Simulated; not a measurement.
# The crystal structure of Mo₃Te₄

Mo₃Te₄ in the trigonal space group R3̄; a = 10.028 Å and c = 11.630 Å. This is the relaxed structure, by LDA.

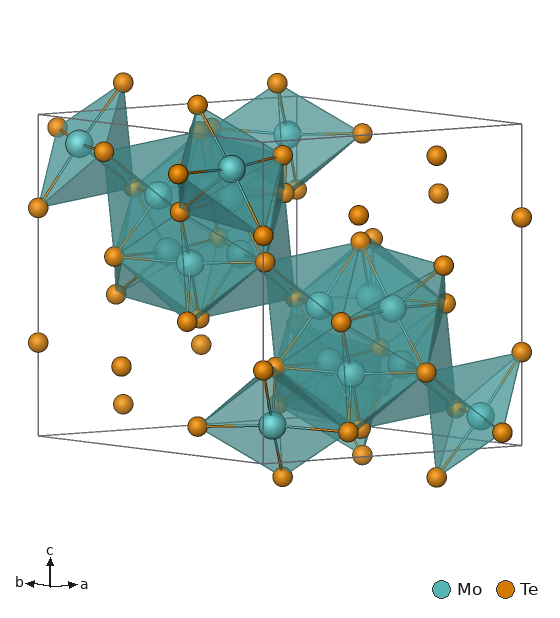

The Mo atoms sit inside the shaded polyhedra. Thin lines mark the conventional cell. Atoms beyond the cell are drawn where they complete the neighbours of those inside.

Around each Mo lie five Te, at the corners of a square pyramid, 2.69–2.80 Å away. The MoTe₅ square pyramids share edges and corners with one another. Taken together, the bonds run through the whole crystal in three dimensions.

With 6 formula units in a cell of 1012.8 Å³ the density is 7.85 g/cm³.

The run (cell relaxation, LDA, Te4Mo3, 14 atoms, k-mesh 6×6×6, cutoff 1120 eV) took 10 min on 8 threads of Arm Neoverse V2, shared host.
